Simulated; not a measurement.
## C9H8O2Ru: geometry relaxation (part 1 of 2)

C9H8O2Ru (RuCp(CO)2(vinyl)), multiplicity 3, computed with UKS PBE0-D4/def2-SVP.

The geometry: PBE0-D4/def2-SVP start. Figures and captions count atoms from 1; the log counts them from 0 in places.

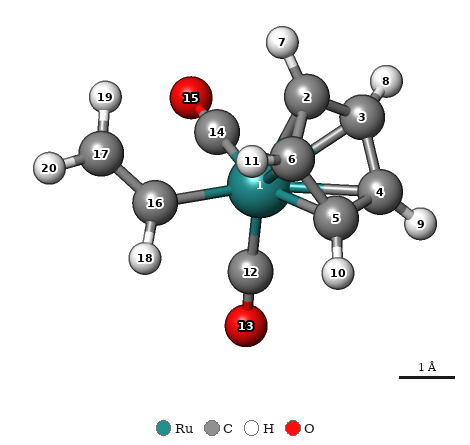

**Figure 1.** The starting structure (ball-and-stick view, seen at a tilt; atoms are numbered from 1 in the order of the input). Sticks mark near contacts. Bond lengths as drawn: C–C 1.34 to 1.44 Å, C–H 1.09 to 1.10 Å, C–O 1.15 Å and C–Ru 1.85 to 2.28 Å.

### Summary

| quantity | value |
| --- | --- |
| outcome | converged |
| total energy | −16113.2076 eV |
| mean-field energy | −16112.6023 eV |
| dispersion energy | −0.6053 eV |
| ⟨S²⟩ | 2.039 |
| HOMO (either spin) | −4.68 eV |
| LUMO (either spin) | −3.41 eV |
| largest force (length of the vector) at the end | 0.025 eV/Å |
| dipole moment | 2.83 D |
| hardware | 4 threads of Arm Neoverse V1, 23 GiB of memory available, shared host |
| wall time | 6.1 min (CPU time 24 min) |
| peak memory | 1.3 GiB |

### Input
```yaml
crystal:
  periodic: [false, false, false]
  atoms:
    - {symbol: Ru, position_ang: [0.384626, 0.348962, -0.295005]}
    - {symbol: C, position_ang: [-0.873112, 0.468661, 1.580920]}
    - {symbol: C, position_ang: [0.192194, 1.427480, 1.691280]}
    - {symbol: C, position_ang: [1.418945, 0.722225, 1.691043]}
    - {symbol: C, position_ang: [1.125226, -0.680937, 1.582563]}
    - {symbol: C, position_ang: [-0.286737, -0.824389, 1.536430]}
    - {symbol: H, position_ang: [-1.939191, 0.688285, 1.576294]}
    - {symbol: H, position_ang: [0.073386, 2.507001, 1.772090]}
    - {symbol: H, position_ang: [2.411767, 1.162328, 1.771877]}
    - {symbol: H, position_ang: [1.852271, -1.491154, 1.582350]}
    - {symbol: H, position_ang: [-0.829562, -1.762162, 1.433319]}
    - {symbol: C, position_ang: [1.853163, 0.251013, -1.421739]}
    - {symbol: O, position_ang: [2.779974, 0.184046, -2.095869]}
    - {symbol: C, position_ang: [-0.437778, 1.568185, -1.421365]}
    - {symbol: O, position_ang: [-0.966661, 2.327827, -2.098865]}
    - {symbol: C, position_ang: [-0.499546, -1.152391, -1.408909]}
    - {symbol: C, position_ang: [-1.765451, -1.213771, -1.832748]}
    - {symbol: H, position_ang: [0.134977, -2.029912, -1.600223]}
    - {symbol: H, position_ang: [-2.479494, -0.392566, -1.704567]}
    - {symbol: H, position_ang: [-2.148997, -2.108740, -2.338884]}
basis:
  gaussian: {orbitals: def2-SVP}
magnetization: {spin_polarized: true, initial_magnetization: 2}
hamiltonian: {xc: pbe0, dispersion: d4}
scf: {lower_state_search: "off"}
output: {orbitals: {seedname: orbitals}}
relax: {f_tol: 0.03, max_steps: 70}
```

Run as:
```bash
dft run in.yaml --threads 4 --pin off --events-out ev --progress --plain --max-ram 6963MiB
```

### What the program printed
```
Functional definition: PBE0
  name "PBE0"
  cite "Adamo & Barone, J. Chem. Phys. 110, 6158 (1999) doi:10.1063/1.478522"
  cite "Perdew, Burke & Ernzerhof, Phys. Rev. Lett. 77, 3865 (1996) doi:10.1103/PhysRevLett.77.3865"
  parent pbe
  parameter a = 0.25
  parameter kappa = 0.804
  parameter beta = 0.06672455060314922
  exchange = (1 - a)*pbe_x(kappa = kappa, mu = beta*pi^2/3) + a*exact_x
  correlation = pbe_c(beta = beta)
these checks for a lower state are left out or cut short: stability, starts, cluster_reference, orbital_swaps, neighbouring_geometries, increment
2576 factors; integrals over basis functions are off by at most 3.7e-4 eV
mean field evaluation 1: about -16098.5941 eV, gradient 4.9e1 eV
mean field evaluation 2: about -16069.6597 eV, gradient 9.1e1 eV
mean field evaluation 4: about -16109.1805 eV, gradient 1.8e1 eV
mean field evaluation 8: about -16110.6736 eV, gradient 7.2e-1 eV
mean field evaluation 16: about -16110.8823 eV, gradient 7.9e-2 eV
mean field evaluation 32: about -16110.9924 eV, gradient 1.4e-5 eV
mean field -16110.99237814 eV, -592.0680494736 hartree, gradient 1.6e-6 eV, S^2 2.015422; 0 other end points of the search recorded, 0 dependent functions left out
the calculation of the forces begins
reference -16110.99242624 eV, -592.0680512416 hartree; 48, 46 occupied and 177, 179 virtual orbitals, 2576 factors
relax step   1: F+E_penalty+E_count = -16111.60924996 eV  Δ(F+E_penalty+E_count) = +0.000e0 eV  max|allowed force component| = 4.217e0 eV/Å  Δτ_max = 0.0000 Å  (91 SCF iters, accepted)
these checks for a lower state are left out or cut short: stability, starts, cluster_reference, orbital_swaps, neighbouring_geometries, increment
2576 factors; integrals over basis functions are off by at most 3.8e-4 eV
mean field -16112.03581090 eV, -592.1063949205 hartree, gradient 2.2e-6 eV, S^2 2.018578; 0 other end points of the search recorded, 0 dependent functions left out
[... from here on the field's lines of each further geometry are left out, up to the last ...]
relax step   2: F+E_penalty+E_count = -16112.63936532 eV  Δ(F+E_penalty+E_count) = -1.030e0 eV  max|allowed force component| = 1.956e0 eV/Å  Δτ_max = 0.1947 Å  (44 SCF iters, accepted)
relax step   3: F+E_penalty+E_count = -16112.70733762 eV  Δ(F+E_penalty+E_count) = -6.797e-2 eV  max|allowed force component| = 1.185e0 eV/Å  Δτ_max = 0.1904 Å  (37 SCF iters, accepted)
relax step   4: F+E_penalty+E_count = -16112.82948069 eV  Δ(F+E_penalty+E_count) = -1.221e-1 eV  max|allowed force component| = 9.255e-1 eV/Å  Δτ_max = 0.1170 Å  (37 SCF iters, accepted)
relax step   5: F+E_penalty+E_count = -16112.93206990 eV  Δ(F+E_penalty+E_count) = -1.026e-1 eV  max|allowed force component| = 5.606e-1 eV/Å  Δτ_max = 0.0873 Å  (35 SCF iters, accepted)
relax step   6: F+E_penalty+E_count = -16113.01228945 eV  Δ(F+E_penalty+E_count) = -8.022e-2 eV  max|allowed force component| = 1.909e0 eV/Å  Δτ_max = 0.1944 Å  (38 SCF iters, accepted)
relax step   7: F+E_penalty+E_count = -16113.08404323 eV  Δ(F+E_penalty+E_count) = -7.175e-2 eV  max|allowed force component| = 7.920e-1 eV/Å  Δτ_max = 0.0384 Å  (34 SCF iters, accepted)
relax step   8: F+E_penalty+E_count = -16113.12391648 eV  Δ(F+E_penalty+E_count) = -3.987e-2 eV  max|allowed force component| = 1.782e-1 eV/Å  Δτ_max = 0.0859 Å  (34 SCF iters, accepted)
relax step   9: F+E_penalty+E_count = -16113.13527633 eV  Δ(F+E_penalty+E_count) = -1.136e-2 eV  max|allowed force component| = 1.067e-1 eV/Å  Δτ_max = 0.0783 Å  (32 SCF iters, accepted)
relax step  10: F+E_penalty+E_count = -16113.13816405 eV  Δ(F+E_penalty+E_count) = -2.888e-3 eV  max|allowed force component| = 1.044e-1 eV/Å  Δτ_max = 0.0555 Å  (31 SCF iters, accepted)
relax step  11: F+E_penalty+E_count = -16113.14107526 eV  Δ(F+E_penalty+E_count) = -2.911e-3 eV  max|allowed force component| = 8.805e-2 eV/Å  Δτ_max = 0.0750 Å  (32 SCF iters, accepted)
relax step  12: F+E_penalty+E_count = -16113.14527945 eV  Δ(F+E_penalty+E_count) = -4.204e-3 eV  max|allowed force component| = 1.645e-1 eV/Å  Δτ_max = 0.1952 Å  (33 SCF iters, accepted)
relax step  13: F+E_penalty+E_count = -16113.15170941 eV  Δ(F+E_penalty+E_count) = -6.430e-3 eV  max|allowed force component| = 1.828e-1 eV/Å  Δτ_max = 0.1028 Å  (30 SCF iters, accepted)
relax step  14: F+E_penalty+E_count = -16113.16101432 eV  Δ(F+E_penalty+E_count) = -9.305e-3 eV  max|allowed force component| = 4.128e-1 eV/Å  Δτ_max = 0.1921 Å  (32 SCF iters, accepted)
relax step  15: F+E_penalty+E_count = -16113.15963819 eV  Δ(F+E_penalty+E_count) = +1.376e-3 eV  max|allowed force component| = 5.944e-1 eV/Å  Δτ_max = 0.1954 Å  (32 SCF iters, rejected (line search))
relax step  16: F+E_penalty+E_count = -16113.17090949 eV  Δ(F+E_penalty+E_count) = -9.895e-3 eV  max|allowed force component| = 1.909e-1 eV/Å  Δτ_max = 0.0954 Å  (29 SCF iters, accepted)
relax step  17: F+E_penalty+E_count = -16113.17804348 eV  Δ(F+E_penalty+E_count) = -7.134e-3 eV  max|allowed force component| = 1.978e-1 eV/Å  Δτ_max = 0.0992 Å  (29 SCF iters, accepted)
relax step  18: F+E_penalty+E_count = -16113.18641247 eV  Δ(F+E_penalty+E_count) = -8.369e-3 eV  max|allowed force component| = 1.863e-1 eV/Å  Δτ_max = 0.1494 Å  (33 SCF iters, accepted)
relax step  19: F+E_penalty+E_count = -16113.19360526 eV  Δ(F+E_penalty+E_count) = -7.193e-3 eV  max|allowed force component| = 3.676e-1 eV/Å  Δτ_max = 0.1964 Å  (33 SCF iters, accepted)
relax step  20: F+E_penalty+E_count = -16113.19964341 eV  Δ(F+E_penalty+E_count) = -6.038e-3 eV  max|allowed force component| = 2.988e-1 eV/Å  Δτ_max = 0.0790 Å  (29 SCF iters, accepted)
relax step  21: F+E_penalty+E_count = -16113.20495223 eV  Δ(F+E_penalty+E_count) = -5.309e-3 eV  max|allowed force component| = 1.343e-1 eV/Å  Δτ_max = 0.1152 Å  (33 SCF iters, accepted)
relax step  22: F+E_penalty+E_count = -16113.20625709 eV  Δ(F+E_penalty+E_count) = -1.305e-3 eV  max|allowed force component| = 1.083e-1 eV/Å  Δτ_max = 0.1154 Å  (33 SCF iters, accepted)
relax step  23: F+E_penalty+E_count = -16113.20712387 eV  Δ(F+E_penalty+E_count) = -8.668e-4 eV  max|allowed force component| = 3.167e-2 eV/Å  Δτ_max = 0.0298 Å  (31 SCF iters, accepted)
the calculation of the forces begins
reference -16112.60206441 eV, -592.1272043532 hartree; 48, 46 occupied and 177, 179 virtual orbitals, 2576 factors
relax step  24: F+E_penalty+E_count = -16113.20732030 eV  Δ(F+E_penalty+E_count) = -1.964e-4 eV  max|allowed force component| = 3.690e-2 eV/Å  Δτ_max = 0.0218 Å  (27 SCF iters, accepted)
these checks for a lower state are left out or cut short: stability, starts, cluster_reference, orbital_swaps, neighbouring_geometries, increment
2576 factors; integrals over basis functions are off by at most 4.4e-4 eV
mean field -16112.60222412 eV, -592.1272102224 hartree, gradient 6.4e-6 eV, S^2 2.039085; 0 other end points of the search recorded, 0 dependent functions left out
the calculation of the forces begins
reference -16112.60226925 eV, -592.1272118807 hartree; 48, 46 occupied and 177, 179 virtual orbitals, 2576 factors
relax step  25: F+E_penalty+E_count = -16113.20754099 eV  Δ(F+E_penalty+E_count) = -2.207e-4 eV  max|allowed force component| = 1.910e-2 eV/Å  Δτ_max = 0.0119 Å  (22 SCF iters, accepted)
```

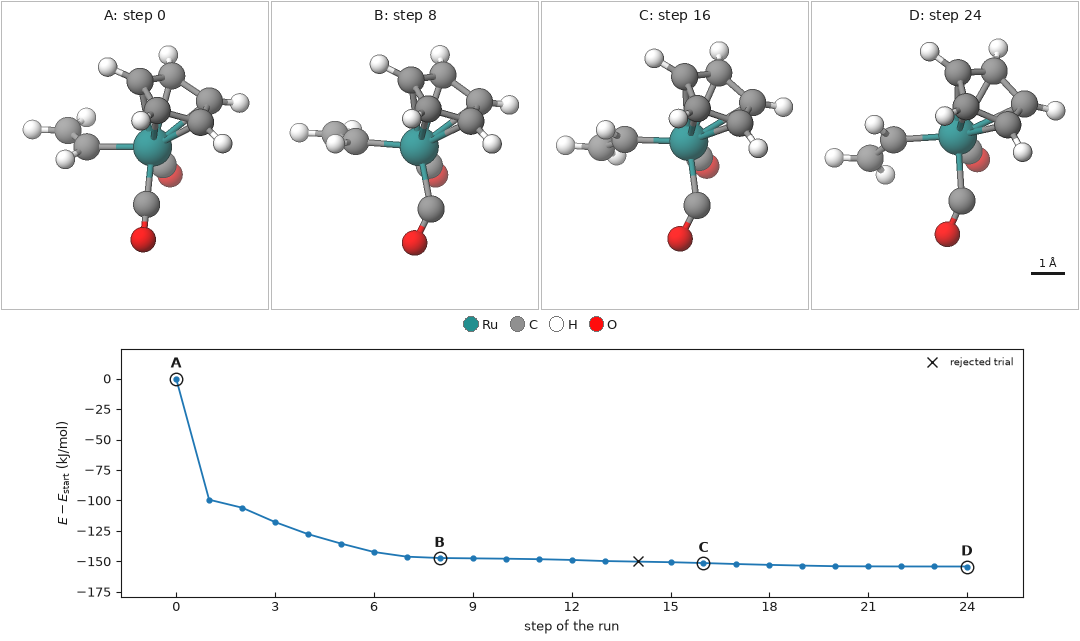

**Figure 2.** Frames of the relaxation (ball-and-stick view, seen at a tilt) above the curves, on which the letters mark them (the first geometry is step 0 here and step 1 in the log).

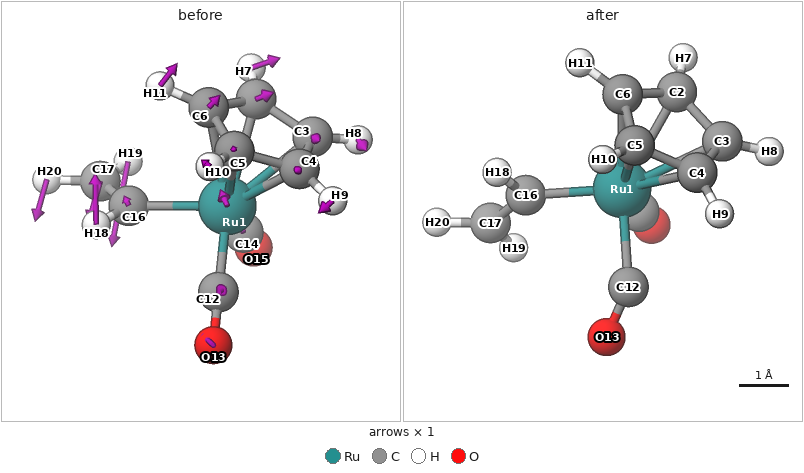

**Figure 3.** Before (left) and after (right) the relaxation, at one scale (ball-and-stick view, seen at a tilt). The pink arrows give the displacements, at true length. The largest move after the best rigid fit is that of H19, 1.80 Å. By element the largest moves are H 1.80 Å, O 0.97 Å, C 0.89 Å, Ru 0.43 Å. Among the contacts that change: Ru1–C12 1.854 → 2.063 Å, Ru1–C4 2.270 → 2.477 Å, Ru1–C3 2.268 → 2.393 Å, Ru1–C16 2.068 → 1.986 Å. Among the angles that change: Ru1–C12–O13 178.5° → 141.6°, Ru1–C3–C4 71.9° → 76.4°, Ru1–C6–C5 71.4° → 75.5°. The energy falls by 154.2 kJ/mol in 24 geometry steps. Largest force component: 4.2 eV/Å at the start, 0.019 eV/Å at the end. The line search rejected the trial step at point 14 (counted from 0) and went back. (Atoms are counted from 1 in the order of the input.)

```
Total energy: -16113.20758611 eV, -592.1494568653 hartree
Atom 0 at    -0.028453     0.256010    -0.198386 Å, force    -0.006541     0.003916    -0.016838 eV/Å
Atom 1 at    -0.702873     0.671309     1.961805 Å, force    -0.004437    -0.001298    -0.002521 eV/Å
Atom 2 at     0.479831     1.458927     1.807325 Å, force     0.004385     0.008299     0.000371 eV/Å
Atom 3 at     1.574503     0.578945     1.662676 Å, force     0.005295    -0.000388     0.004158 eV/Å
Atom 4 at     1.079307    -0.754869     1.659024 Å, force     0.004744    -0.003654    -0.002533 eV/Å
Atom 5 at    -0.325279    -0.700635     1.877949 Å, force    -0.006221    -0.001115     0.006743 eV/Å
Atom 6 at    -1.706622     1.051749     2.145628 Å, force    -0.000480     0.000593     0.000087 eV/Å
Atom 7 at     0.528674     2.546470     1.837873 Å, force     0.001377    -0.000710     0.000217 eV/Å
Atom 8 at     2.607591     0.872143     1.482469 Å, force     0.000671    -0.000166     0.000171 eV/Å
Atom 9 at     1.677262    -1.659647     1.558502 Å, force    -0.001206    -0.000816     0.000312 eV/Å
```
